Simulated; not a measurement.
**EuMn2Sb2: geometry relaxation (part 1 of 3)**

The run: geometry relaxation of EuMn2Sb2 (P-3m1, 5 atoms in the cell). Method and program: DFT PBE, scalar-relativistic, plane waves, PAW, spin-polarised.

The structure derives from an entry of the Crystallography Open Database. Figures and captions count atoms from 1; the log counts them from 0 in places.

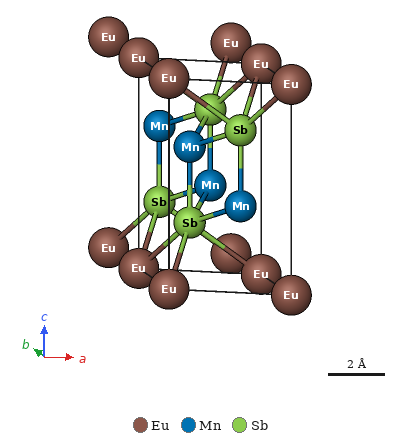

**Figure 1.** The structure as given in the input (ball-and-stick view of the cell of the calculation, repeated 1 × 2 × 1, seen slightly off an axis). An atom can appear more than once, as a periodic image.

Input:
```yaml
crystal:
  lattice:
    - [4.58518449, 0.0, 0.0]
    - [-2.29259225, 3.97088625, 0.0]
    - [0.0, 0.0, 7.68544862]
  atoms:
    - { symbol: Eu, position: [0.0, 0.0, 0.0], spin: -7.4 }
    - { symbol: Mn, position: [0.3333333333, 0.6666666667, 0.62], spin: 4.48 }
    - { symbol: Mn, position: [0.6666666667, 0.3333333333, 0.38], spin: 4.48 }
    - { symbol: Sb, position: [0.3333333333, 0.6666666667, 0.26] }
    - { symbol: Sb, position: [0.6666666667, 0.3333333333, 0.74] }
basis:
  ecutwfc: 420
kpoints:
  mp_grid: { grid: [9, 9, 4] }
hamiltonian:
  xc: pbe
scf:
  occupations: { method: gaussian, width: 0.05 }
  lower_state_search: "off"
output:
  forces: true
  stress: true
  eigenvalues: true
  populations: true
  hubbard: { sites: [{ species: Eu, l: f }] }
magnetization:
  spin_polarized: true
relax:
  adjacent_minimum: "off"
  f_tol: 0.005
  max_steps: 80
  cell: { stress_tol: 0.05 }
```

Run on 8 threads of Intel Xeon (Granite Rapids), 32 GiB of memory available, shared host.

Launch command:
```bash
dft run input.yaml --threads 8 --pin off --max-ram 14336MiB --backend cpu --events-out ev --progress --plain --runs-dir out
```

Log:
```
Eu: projections on atomic orbitals take those of the free atom [Kr 4d10] 4f7 5s2 5p6 5d0 6s2, of charge +0.00 (hamiltonian.pseudopotentials.projection_atoms); the dataset's partial waves leave at most 1.0e-3 of an orbital's norm unspanned inside its sphere
Engine: dft, x86_64-unknown-linux-gnu
Pseudopotentials: kind: paw
Pseudopotential: Eu, paw, valence charge 17, recommended cutoff 420 eV (normal), Eu.paw
Pseudopotential: Mn, paw, valence charge 15, recommended cutoff 420 eV (normal), Mn.paw
Pseudopotential: Sb, paw, valence charge 15, recommended cutoff 420 eV (normal), Sb.paw
Functional definition: PBE
  parameter kappa = 0.804
  parameter beta = 0.06672455060314922
  exchange = pbe_x(kappa = kappa, mu = beta*pi^2/3)
  correlation = pbe_c(beta = beta)
Crystal: 5 atoms, lattice volume = 139.931 Å³
Basis set: ecut = 420 eV, 2719 PW (Γ), exchange–correlation on 64×64×108 points (8 copies of the dense FFT grid, shifted against one another)
Bands: 57, of which v1, the nominal top of the filled ones, is band 39 counted from 1 (38 counted from 0)
Symmetry: 12 space group operations
Space group: P-3m1 (ITA 164), of the structure as read, at distance tolerance 5.2e-5 Å
Magnetic group: BNS 164.85 (UNI 1315), of the structure as read, at distance tolerance 5.2e-5 Å
k-points: 43 of 324
Non-local potential: Eu, projectors of the file, l = 0: 3, l = 1: 2, l = 2: 2, l = 3: 3
Non-local potential: Mn, projectors of the file, l = 0: 3, l = 1: 2, l = 2: 3, l = 3: 1
Non-local potential: Sb, projectors of the file, l = 0: 2, l = 1: 2, l = 2: 2, l = 3: 2
PAW form: soft (Blöchl's): semilocal exchange-correlation on the pseudo side does not see the compensation charge
PAW one-centre angular grid: Eu, 590 points (default); XC on 64 Gauss nodes
PAW one-centre angular grid: Mn, 590 points (default); XC on 64 Gauss nodes
PAW one-centre angular grid: Sb, 590 points (default); XC on 64 Gauss nodes
Initial density: superposition of atomic densities (chi_scale 0.1, normalization cell)
Starting moments: Σ|m| = 16.36 μB on 3 of 5 sites
Initial wavefunctions: pseudopotential atomic-orbital guess
Functional: x = pbe(κ = 0.804, μ = 0.2195149727645171), c = pbe(β = 0.06672455060314922)
SCF iter   1: F=—  HF=-29531.519103 eV  |F-HF|=—  |Δ(HF+E_count)|=         —  Δρ=1.70e-1 (↑1.24e-1 ↓1.70e-1)  dr2=4.14e0  dr2_m=2.74e1  M=1.233 μB ∫|m|=15.776 μB  β_m=1.00  ethr=3.10e-3  ⟨swp⟩=6.1  Hψ=18398  notcnv=0  defer=13
preconditioner: auto → Kerker (q_TF=auto, 2.470 Å⁻¹)  [metal: Δε(μ)=0.001 eV  Ē_g=7.320 eV  σ=0.050 eV  W_gap=0.01  n_scr=36 (ndim 8)  ℏωp=18.8 eV  f_vac=0.007  D(μ)=11.29/eV (n_scr^D=134)]
spin=Collinear: Kerker preconditioning applied to the charge; magnetization (m = ρ↑ − ρ↓) channel mixes plain (no charge-response kernel on spin).
SCF iter   2: F=—  HF=-29526.264403 eV  |F-HF|=—  |Δ(HF+E_count)|=    5.25e0  Δρ=2.90e-2 (↑1.62e-2 ↓2.90e-2)  dr2=7.05e-1  dr2_m=5.57e-1  M=1.985 μB ∫|m|=15.936 μB  β_m=1.00  ethr=3.10e-3  ⟨swp⟩=2.9  Hψ=10753  notcnv=0  defer=888
SCF iter   3: F=—  HF=-29529.432876 eV  |F-HF|=—  |Δ(HF+E_count)|=    3.17e0  Δρ=6.80e-3 (↑5.98e-3 ↓6.80e-3)  dr2=2.43e-1  dr2_m=7.82e-3  M=2.141 μB ∫|m|=15.825 μB  β_m=0.30  ethr=9.16e-4  ⟨swp⟩=3.2  Hψ=10335  notcnv=0  defer=923
SCF iter   4: F=—  HF=-29531.582713 eV  |F-HF|=—  |Δ(HF+E_count)|=    2.15e0  Δρ=5.20e-3 (↑4.97e-3 ↓5.20e-3)  dr2=1.59e-1  dr2_m=7.85e-3  M=2.133 μB ∫|m|=15.869 μB  β_m=1.00  ethr=3.16e-4  ⟨swp⟩=3.0  Hψ=7762  notcnv=0  defer=916
SCF iter   5: F=—  HF=-29533.044415 eV  |F-HF|=—  |Δ(HF+E_count)|=    1.46e0  Δρ=1.23e-1 (↑3.61e-3 ↓1.23e-1)  dr2=2.80e1  dr2_m=4.87e0  M=2.643 μB ∫|m|=13.551 μB  β_m=0.30  ethr=2.07e-4  ⟨swp⟩=3.2  Hψ=8817  notcnv=0  defer=983
SCF iter   6: F=—  HF=-29533.835650 eV  |F-HF|=—  |Δ(HF+E_count)|=   7.91e-1  Δρ=1.65e-1 (↑1.86e-2 ↓1.65e-1)  dr2=6.28e1  dr2_m=6.94e0  M=2.757 μB ∫|m|=12.287 μB  β_m=0.30  ethr=2.07e-4  ⟨swp⟩=2.7  Hψ=8275  notcnv=0  defer=961
SCF iter   7: F=—  HF=-29533.961795 eV  |F-HF|=—  |Δ(HF+E_count)|=   1.26e-1  Δρ=1.26e-1 (↑3.83e-2 ↓1.26e-1)  dr2=5.20e1  dr2_m=2.53e0  M=2.355 μB ∫|m|=12.341 μB  β_m=1.00  ethr=2.07e-4  ⟨swp⟩=3.5  Hψ=7935  notcnv=0  defer=957
SCF iter   8: F=—  HF=-29534.447931 eV  |F-HF|=—  |Δ(HF+E_count)|=   4.86e-1  Δρ=1.42e-1 (↑8.29e-2 ↓1.42e-1)  dr2=9.79e1  dr2_m=1.27e0  M=2.596 μB ∫|m|=11.095 μB  β_m=0.30  ethr=2.07e-4  ⟨swp⟩=2.9  Hψ=9046  notcnv=0  defer=947
SCF iter   9: F=—  HF=-29535.145656 eV  |F-HF|=—  |Δ(HF+E_count)|=   6.98e-1  Δρ=1.89e-1 (↑9.26e-2 ↓1.89e-1)  dr2=1.53e2  dr2_m=3.15e0  M=2.792 μB ∫|m|=9.988 μB  β_m=0.30  ethr=2.07e-4  ⟨swp⟩=2.8  Hψ=5796  notcnv=0  defer=913
SCF iter  10: F=—  HF=-29535.205323 eV  |F-HF|=—  |Δ(HF+E_count)|=   5.97e-2  Δρ=1.97e-1 (↑1.07e-1 ↓1.97e-1)  dr2=1.79e2  dr2_m=2.74e0  M=2.801 μB ∫|m|=9.418 μB  β_m=0.30  ethr=2.07e-4  ⟨swp⟩=3.6  Hψ=6100  notcnv=0  defer=896
SCF iter  11: F=—  HF=-29537.441757 eV  |F-HF|=—  |Δ(HF+E_count)|=    2.24e0  Δρ=3.55e-1 (↑1.25e-1 ↓3.55e-1)  dr2=4.53e2  dr2_m=1.73e1  M=2.807 μB ∫|m|=5.586 μB  β_m=0.30  ethr=2.07e-4  ⟨swp⟩=3.6  Hψ=8984  notcnv=0  defer=861
SCF iter  12: F=—  HF=-29536.192518 eV  |F-HF|=—  |Δ(HF+E_count)|=    1.25e0  Δρ=3.26e-1 (↑1.57e-1 ↓3.26e-1)  dr2=4.64e2  dr2_m=9.36e0  M=2.776 μB ∫|m|=5.235 μB  β_m=0.30  ethr=2.07e-4  ⟨swp⟩=3.6  Hψ=9275  notcnv=0  defer=857
SCF iter  13: F=—  HF=-29543.340723 eV  |F-HF|=—  |Δ(HF+E_count)|=    7.15e0  Δρ=3.93e-1 (↑1.89e-1 ↓3.93e-1)  dr2=6.81e2  dr2_m=1.35e1  M=2.675 μB ∫|m|=3.117 μB  β_m=0.30  ethr=2.07e-4  ⟨swp⟩=4.3  Hψ=10322  notcnv=0  defer=875
SCF iter  14: F=—  HF=-29541.974332 eV  |F-HF|=—  |Δ(HF+E_count)|=    1.37e0  Δρ=3.66e-1 (↑2.18e-1 ↓3.66e-1)  dr2=6.91e2  dr2_m=7.10e0  M=2.240 μB ∫|m|=2.636 μB  β_m=0.30  ethr=2.07e-4  ⟨swp⟩=3.7  Hψ=9767  notcnv=0  defer=925
SCF iter  15: F=—  HF=-29538.543614 eV  |F-HF|=—  |Δ(HF+E_count)|=    3.43e0  Δρ=3.43e-1 (↑2.37e-1 ↓3.43e-1)  dr2=6.86e2  dr2_m=3.61e0  M=2.004 μB ∫|m|=2.353 μB  β_m=0.30  ethr=2.07e-4  ⟨swp⟩=4.1  Hψ=10312  notcnv=0  defer=867
Mixer restart at iter 15: flushing history
spin-set hold released at iteration 15 (site moments' squared step at or under half its running peak, from the soft ceiling on): the magnetisation degrees of freedom join the quasi-Newton model from the next iteration; the mixer history was flushed
SCF iter  16: F=—  HF=-29731.579282 eV  |F-HF|=—  |Δ(HF+E_count)|=    1.93e2  Δρ=5.33e-1 (↑5.33e-1 ↓4.12e-1)  dr2=1.88e3  dr2_m=6.59e0  M=-0.097 μB ∫|m|=0.428 μB  β_m=0.19  ethr=2.07e-4  ⟨swp⟩=7.7  Hψ=21875  notcnv=0  defer=1085  recentre
SCF iter  17: F=—  HF=-29554.106541 eV  |F-HF|=—  |Δ(HF+E_count)|=    1.77e2  Δρ=3.85e-1 (↑3.85e-1 ↓3.20e-1)  dr2=9.03e2  dr2_m=1.60e0  M=2.998 μB ∫|m|=3.293 μB  β_m=0.60  ethr=2.07e-4  ⟨swp⟩=6.3  Hψ=18802  notcnv=0  defer=863
SCF iter  18: F=—  HF=-29537.246193 eV  |F-HF|=—  |Δ(HF+E_count)|=    1.69e1  Δρ=2.95e-1 (↑2.64e-1 ↓2.95e-1)  dr2=5.67e2  dr2_m=3.40e-1  M=2.804 μB ∫|m|=3.155 μB  β_m=0.44  ethr=2.07e-4  ⟨swp⟩=8.9  Hψ=15554  notcnv=0  defer=986
SCF iter  19: F=—  HF=-29540.355920 eV  |F-HF|=—  |Δ(HF+E_count)|=    3.11e0  Δρ=3.25e-1 (↑2.81e-1 ↓3.25e-1)  dr2=6.82e2  dr2_m=1.38e0  M=2.138 μB ∫|m|=2.293 μB  β_m=0.32  ethr=2.07e-4  ⟨swp⟩=6.1  Hψ=13678  notcnv=0  defer=850
SCF iter  20: F=—  HF=-29545.276350 eV  |F-HF|=—  |Δ(HF+E_count)|=    4.92e0  Δρ=3.14e-1 (↑2.89e-1 ↓3.14e-1)  dr2=6.68e2  dr2_m=8.62e-1  M=2.236 μB ∫|m|=2.375 μB  β_m=0.10  ethr=2.07e-4  ⟨swp⟩=6.3  Hψ=11289  notcnv=0  defer=939
SCF iter  21: F=—  HF=-29543.160387 eV  |F-HF|=—  |Δ(HF+E_count)|=    2.12e0  Δρ=2.92e-1 (↑2.82e-1 ↓2.92e-1)  dr2=6.16e2  dr2_m=2.31e-1  M=2.238 μB ∫|m|=2.375 μB  β_m=0.11  ethr=2.07e-4  ⟨swp⟩=4.6  Hψ=9473  notcnv=0  defer=930
SCF iter  22: F=—  HF=-29524.765434 eV  |F-HF|=—  |Δ(HF+E_count)|=    1.84e1  Δρ=8.77e-2 (↑8.77e-2 ↓8.08e-2)  dr2=2.99e1  dr2_m=4.31e0  M=5.146 μB ∫|m|=5.360 μB  β_m=0.08  ethr=2.07e-4  ⟨swp⟩=5.5  Hψ=15034  notcnv=0  defer=901
SCF iter  23: F=—  HF=-29527.234186 eV  |F-HF|=—  |Δ(HF+E_count)|=    2.47e0  Δρ=2.35e-1 (↑2.14e-1 ↓2.35e-1)  dr2=3.70e2  dr2_m=2.79e-1  M=3.338 μB ∫|m|=3.522 μB  β_m=0.05  ethr=2.07e-4  ⟨swp⟩=5.0  Hψ=10650  notcnv=0  defer=751  recentre
SCF iter  24: F=—  HF=-29526.010086 eV  |F-HF|=—  |Δ(HF+E_count)|=    1.22e0  Δρ=2.55e-1 (↑2.55e-1 ↓1.44e-1)  dr2=2.62e2  dr2_m=1.40e1  M=7.840 μB ∫|m|=8.113 μB  β_m=0.04  ethr=2.07e-4  ⟨swp⟩=4.8  Hψ=11366  notcnv=0  defer=571
SCF iter  25: F=—  HF=-29525.078636 eV  |F-HF|=—  |Δ(HF+E_count)|=   9.31e-1  Δρ=2.24e-1 (↑9.32e-2 ↓2.24e-1)  dr2=3.29e1  dr2_m=3.23e1  M=1.177 μB ∫|m|=9.549 μB  β_m=0.01  ethr=2.07e-4  ⟨swp⟩=3.0  Hψ=7611  notcnv=0  defer=750
SCF iter  26: F=—  HF=-29527.778510 eV  |F-HF|=—  |Δ(HF+E_count)|=    2.70e0  Δρ=2.43e-1 (↑2.43e-1 ↓2.27e-1)  dr2=4.15e2  dr2_m=1.16e-1  M=2.631 μB ∫|m|=3.685 μB  β_m=0.02  ethr=2.07e-4  ⟨swp⟩=4.5  Hψ=9036  notcnv=0  defer=750  recentre
SCF iter  27: F=—  HF=-29525.099332 eV  |F-HF|=—  |Δ(HF+E_count)|=    2.68e0  Δρ=1.07e-1 (↑7.40e-2 ↓1.07e-1)  dr2=3.50e0  dr2_m=1.04e1  M=3.382 μB ∫|m|=7.702 μB  β_m=0.13  ethr=2.07e-4  ⟨swp⟩=4.1  Hψ=10560  notcnv=0  defer=705
SCF iter  28: F=—  HF=-29528.062518 eV  |F-HF|=—  |Δ(HF+E_count)|=    2.96e0  Δρ=2.49e-1 (↑2.44e-1 ↓2.49e-1)  dr2=4.51e2  dr2_m=5.07e-2  M=2.900 μB ∫|m|=3.179 μB  β_m=0.12  ethr=2.07e-4  ⟨swp⟩=4.5  Hψ=10093  notcnv=0  defer=621  recentre
SCF iter  29: F=—  HF=-29526.356188 eV  |F-HF|=—  |Δ(HF+E_count)|=    1.71e0  Δρ=1.76e-1 (↑1.76e-1 ↓1.50e-1)  dr2=1.86e2  dr2_m=5.30e-1  M=4.121 μB ∫|m|=4.760 μB  β_m=0.57  ethr=2.07e-4  ⟨swp⟩=3.2  Hψ=9798  notcnv=0  defer=610
SCF iter  30: F=—  HF=-29527.038929 eV  |F-HF|=—  |Δ(HF+E_count)|=   6.83e-1  Δρ=2.29e-1 (↑2.29e-1 ↓4.42e-2)  dr2=1.07e2  dr2_m=1.58e1  M=2.203 μB ∫|m|=8.413 μB  β_m=0.15  ethr=2.07e-4  ⟨swp⟩=3.3  Hψ=8564  notcnv=0  defer=595
SCF iter  31: F=—  HF=-29526.722258 eV  |F-HF|=—  |Δ(HF+E_count)|=   3.17e-1  Δρ=1.66e-1 (↑1.66e-1 ↓5.78e-2)  dr2=2.22e1  dr2_m=1.59e1  M=2.989 μB ∫|m|=9.428 μB  β_m=0.19  ethr=2.07e-4  ⟨swp⟩=2.8  Hψ=8050  notcnv=0  defer=640
SCF iter  32: F=—  HF=-29527.817059 eV  |F-HF|=—  |Δ(HF+E_count)|=    1.09e0  Δρ=1.40e-1 (↑1.40e-1 ↓4.08e-2)  dr2=2.01e1  dr2_m=1.02e1  M=3.607 μB ∫|m|=9.074 μB  β_m=0.05  ethr=2.07e-4  ⟨swp⟩=3.7  Hψ=9509  notcnv=0  defer=740
SCF iter  33: F=—  HF=-29527.590854 eV  |F-HF|=—  |Δ(HF+E_count)|=   2.26e-1  Δρ=6.50e-2 (↑6.50e-2 ↓5.44e-2)  dr2=2.00e-1  dr2_m=4.51e0  M=6.040 μB ∫|m|=9.164 μB  β_m=0.12  ethr=2.07e-4  ⟨swp⟩=3.8  Hψ=11540  notcnv=0  defer=796
SCF iter  34: F=—  HF=-29522.558760 eV  |F-HF|=—  |Δ(HF+E_count)|=    5.03e0  Δρ=5.55e-2 (↑5.55e-2 ↓5.51e-2)  dr2=5.83e-1  dr2_m=3.70e0  M=8.302 μB ∫|m|=10.825 μB  β_m=0.22  ethr=2.07e-4  ⟨swp⟩=5.3  Hψ=12623  notcnv=0  defer=832
SCF iter  35: F=—  HF=-29527.928580 eV  |F-HF|=—  |Δ(HF+E_count)|=    5.37e0  Δρ=7.59e-2 (↑7.59e-2 ↓4.42e-2)  dr2=1.58e1  dr2_m=1.39e0  M=5.392 μB ∫|m|=7.481 μB  β_m=0.29  ethr=2.07e-4  ⟨swp⟩=5.1  Hψ=14650  notcnv=0  defer=915
SCF iter  36: F=—  HF=-29530.733998 eV  |F-HF|=—  |Δ(HF+E_count)|=    2.81e0  Δρ=2.04e-1 (↑2.04e-1 ↓8.32e-2)  dr2=1.28e2  dr2_m=8.49e0  M=3.217 μB ∫|m|=9.984 μB  β_m=0.33  ethr=2.07e-4  ⟨swp⟩=4.6  Hψ=10432  notcnv=0  defer=842  recentre
SCF iter  37: F=—  HF=-29530.840172 eV  |F-HF|=—  |Δ(HF+E_count)|=   1.06e-1  Δρ=1.83e-1 (↑1.83e-1 ↓6.85e-2)  dr2=8.77e1  dr2_m=1.00e1  M=2.819 μB ∫|m|=11.189 μB  β_m=0.66  ethr=2.07e-4  ⟨swp⟩=3.6  Hψ=10082  notcnv=0  defer=784
SCF iter  38: F=—  HF=-29530.051088 eV  |F-HF|=—  |Δ(HF+E_count)|=   7.89e-1  Δρ=1.42e-1 (↑1.42e-1 ↓4.63e-2)  dr2=5.87e1  dr2_m=3.65e0  M=3.465 μB ∫|m|=11.050 μB  β_m=0.64  ethr=2.07e-4  ⟨swp⟩=5.5  Hψ=12601  notcnv=0  defer=794
SCF iter  39: F=—  HF=-29528.621110 eV  |F-HF|=—  |Δ(HF+E_count)|=    1.43e0  Δρ=4.89e-2 (↑4.89e-2 ↓4.28e-2)  dr2=7.36e-1  dr2_m=2.49e0  M=7.608 μB ∫|m|=10.520 μB  β_m=0.48  ethr=2.07e-4  ⟨swp⟩=4.3  Hψ=11626  notcnv=0  defer=820
SCF iter  40: F=—  HF=-29529.203532 eV  |F-HF|=—  |Δ(HF+E_count)|=   5.82e-1  Δρ=1.62e-1 (↑1.62e-1 ↓1.00e-1)  dr2=7.33e0  dr2_m=2.19e1  M=3.078 μB ∫|m|=13.401 μB  β_m=0.47  ethr=2.07e-4  ⟨swp⟩=4.2  Hψ=10550  notcnv=0  defer=968  recentre
SCF iter  41: F=—  HF=-29529.472751 eV  |F-HF|=—  |Δ(HF+E_count)|=   2.69e-1  Δρ=1.50e-1 (↑1.50e-1 ↓4.40e-2)  dr2=3.05e1  dr2_m=1.03e1  M=3.334 μB ∫|m|=12.079 μB  β_m=0.56  ethr=2.07e-4  ⟨swp⟩=2.9  Hψ=6001  notcnv=0  defer=808
SCF iter  42: F=—  HF=-29529.377397 eV  |F-HF|=—  |Δ(HF+E_count)|=   9.54e-2  Δρ=2.89e-2 (↑2.89e-2 ↓2.71e-2)  dr2=5.47e0  dr2_m=1.18e-1  M=7.283 μB ∫|m|=11.234 μB  β_m=0.55  ethr=2.07e-4  ⟨swp⟩=3.0  Hψ=7472  notcnv=0  defer=808
SCF iter  43: F=—  HF=-29529.521385 eV  |F-HF|=—  |Δ(HF+E_count)|=   1.44e-1  Δρ=4.52e-2 (↑4.52e-2 ↓2.51e-2)  dr2=7.81e0  dr2_m=3.80e-1  M=7.588 μB ∫|m|=11.120 μB  β_m=0.77  ethr=2.07e-4  ⟨swp⟩=2.5  Hψ=6819  notcnv=0  defer=814
SCF iter  44: F=—  HF=-29529.506741 eV  |F-HF|=—  |Δ(HF+E_count)|=   1.46e-2  Δρ=4.30e-2 (↑4.30e-2 ↓1.94e-2)  dr2=2.84e0  dr2_m=9.68e-1  M=7.870 μB ∫|m|=10.826 μB  β_m=0.89  ethr=2.07e-4  ⟨swp⟩=3.1  Hψ=6587  notcnv=0  defer=820
SCF iter  45: F=—  HF=-29529.708313 eV  |F-HF|=—  |Δ(HF+E_count)|=   2.02e-1  Δρ=4.96e-2 (↑4.96e-2 ↓2.63e-2)  dr2=9.64e0  dr2_m=3.40e-1  M=7.704 μB ∫|m|=11.139 μB  β_m=0.50  ethr=2.07e-4  ⟨swp⟩=3.1  Hψ=8119  notcnv=0  defer=836
SCF iter  46: F=—  HF=-29529.509002 eV  |F-HF|=—  |Δ(HF+E_count)|=   1.99e-1  Δρ=4.60e-2 (↑4.60e-2 ↓1.72e-2)  dr2=2.39e0  dr2_m=1.14e0  M=7.946 μB ∫|m|=10.770 μB  β_m=0.14  ethr=2.07e-4  ⟨swp⟩=2.9  Hψ=6282  notcnv=0  defer=839
SCF iter  47: F=—  HF=-29529.478556 eV  |F-HF|=—  |Δ(HF+E_count)|=   3.04e-2  Δρ=4.15e-2 (↑4.15e-2 ↓1.74e-2)  dr2=1.57e0  dr2_m=1.03e0  M=7.907 μB ∫|m|=10.731 μB  β_m=0.19  ethr=2.07e-4  ⟨swp⟩=2.1  Hψ=5398  notcnv=0  defer=824
SCF iter  48: F=—  HF=-29529.500896 eV  |F-HF|=—  |Δ(HF+E_count)|=   2.23e-2  Δρ=4.45e-2 (↑4.45e-2 ↓1.66e-2)  dr2=2.22e0  dr2_m=1.07e0  M=7.949 μB ∫|m|=10.773 μB  β_m=0.02  ethr=2.07e-4  ⟨swp⟩=2.0  Hψ=4744  notcnv=0  defer=824
SCF iter  49: F=—  HF=-29529.467641 eV  |F-HF|=—  |Δ(HF+E_count)|=   3.33e-2  Δρ=3.22e-2 (↑3.22e-2 ↓1.79e-2)  dr2=8.76e-1  dr2_m=7.24e-1  M=7.771 μB ∫|m|=10.710 μB  β_m=0.07  ethr=2.07e-4  ⟨swp⟩=2.2  Hψ=5540  notcnv=0  defer=817
SCF iter  50: F=—  HF=-29529.445949 eV  |F-HF|=—  |Δ(HF+E_count)|=   2.17e-2  Δρ=1.51e-2 (↑6.04e-3 ↓1.51e-2)  dr2=1.51e-1  dr2_m=1.30e-1  M=7.167 μB ∫|m|=10.603 μB  β_m=0.36  ethr=2.07e-4  ⟨swp⟩=2.3  Hψ=5879  notcnv=0  defer=856
SCF iter  51: F=—  HF=-29529.491546 eV  |F-HF|=—  |Δ(HF+E_count)|=   4.56e-2  Δρ=3.26e-2 (↑3.26e-2 ↓1.71e-2)  dr2=1.02e0  dr2_m=7.02e-1  M=7.831 μB ∫|m|=10.608 μB  β_m=0.26  ethr=1.97e-4  ⟨swp⟩=2.3  Hψ=5169  notcnv=0  defer=856  recentre
```

The PBE cell relaxation behind this (5 atoms in its input) needed 42 s of wall time on 8 threads of Intel Xeon 6975P-C (Granite Rapids). The machine was shared, so the time is rough. The program was a development build.
